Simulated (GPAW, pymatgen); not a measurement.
# Which functional gets the lattice constants of Ru right?

Ruthenium (space group P6₃/mmc, No. 194); a = 2.706 Å and c = 4.282 Å, as measured (Zapiski Vserossijskogo Mineralogicheskogo Obshchestva 127, 41 (1998)). The cell and the atoms were relaxed at zero pressure with three functionals in GPAW.

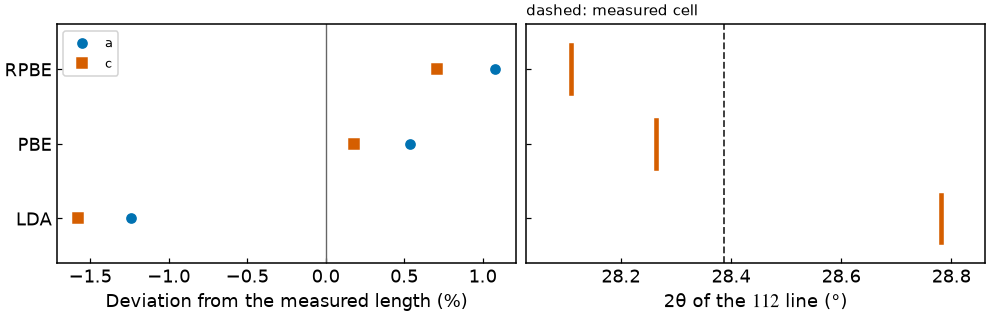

PBE comes closest to the measured volume (+1.3 %); LDA gives the smallest cell (−4.0 %) and RPBE the largest (+2.9 %). In a powder pattern that matters: with Ag Kα radiation (0.5609 Å) the (112) line stands at 28.39° for the measured cell and between 28.11° and 28.78° for the computed ones. The computed cells leave out thermal expansion and zero-point motion, which usually make a real cell slightly larger; the temperature of the measurement isn't recorded.

```
functional  a (Å)  c (Å)  volume (%)
  measured  2.706  4.282            
       LDA  2.672  4.214        −4.0
       PBE  2.720  4.289        +1.3
      RPBE  2.735  4.312        +2.9
```

What the underlying runs cost (Ru), on shared hosts:

| program | run | level | atoms | k-mesh | cutoff | hardware | wall time |
| --- | --- | --- | --- | --- | --- | --- | --- |
| pymatgen | X-ray powder pattern | – | – | – | – | 4 threads of Arm Neoverse V1 | 2 s |
| GPAW | relaxation | LDA | 2 | 14×14×8 | 700 eV | 4 MPI ranks of Arm Neoverse V1 | 2 min |
| GPAW | relaxation | PBE | 2 | 14×14×8 | 700 eV | 4 MPI ranks of Arm Neoverse V1 | 1.8 min |
| GPAW | relaxation | RPBE | 2 | 14×14×8 | 700 eV | 4 MPI ranks of Arm Neoverse V1 | 2.1 min |
